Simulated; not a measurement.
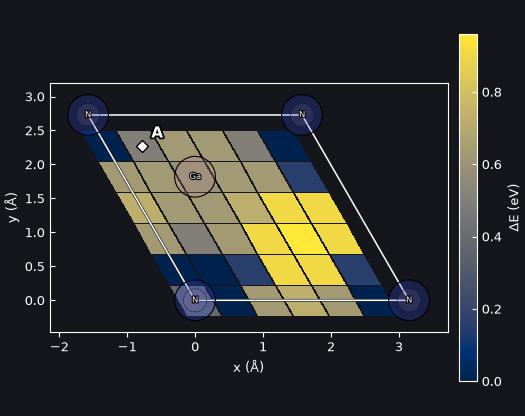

CH on a GaN(111) slab cut from the F-43m phase, its upper half relaxed before the scan (16 atoms of substrate and one adsorbate in a 2 × 2 cell). CH is moved over the surface cell; relaxed at each place: the height of the adsorbate's atoms; substrate rigid; the origin of the map has the adsorbate above N9. Places are given modulo a cell vector. The map is drawn in real space over the plane of the surface. The scan uses a 6 × 6 grid; 10 points were computed and 26 follow by symmetry. Places are given in fractions of the 1 × 1 surface cell. All energies are given in eV relative to the lowest grid point. The magnetic moment jumps between some neighbouring points. Method: DFT LDA, scalar-relativistic, plane waves, PAW. Settings: cutoff 420 eV, k-mesh 6×6×1, gaussian smearing 0.05 eV, spin-polarised.

The picture shows one coloured cell a grid point, labelled circles for the atoms of the top layer and small ones for the second layer, the outline of one cell of the plane, the point A.

> Which way does the force act at A, and how strong is it?

A, at (1/6, 5/6) of the cell vectors, is not a stationary point. The computed force is 2 eV/Å in the plane, pointing up and left in the picture (components −1.7 and 1.0 eV/Å).

The run behind this (18 atoms in its input) took 25 min of wall time on 4 threads of Intel Xeon 6975P-C (Granite Rapids). Command: `dft run input.yaml --threads 4 --pin off --max-ram 12288MiB --backend cpu --events-out ev --progress --plain --runs-dir out`. The host was shared with other jobs. The program was a development build.
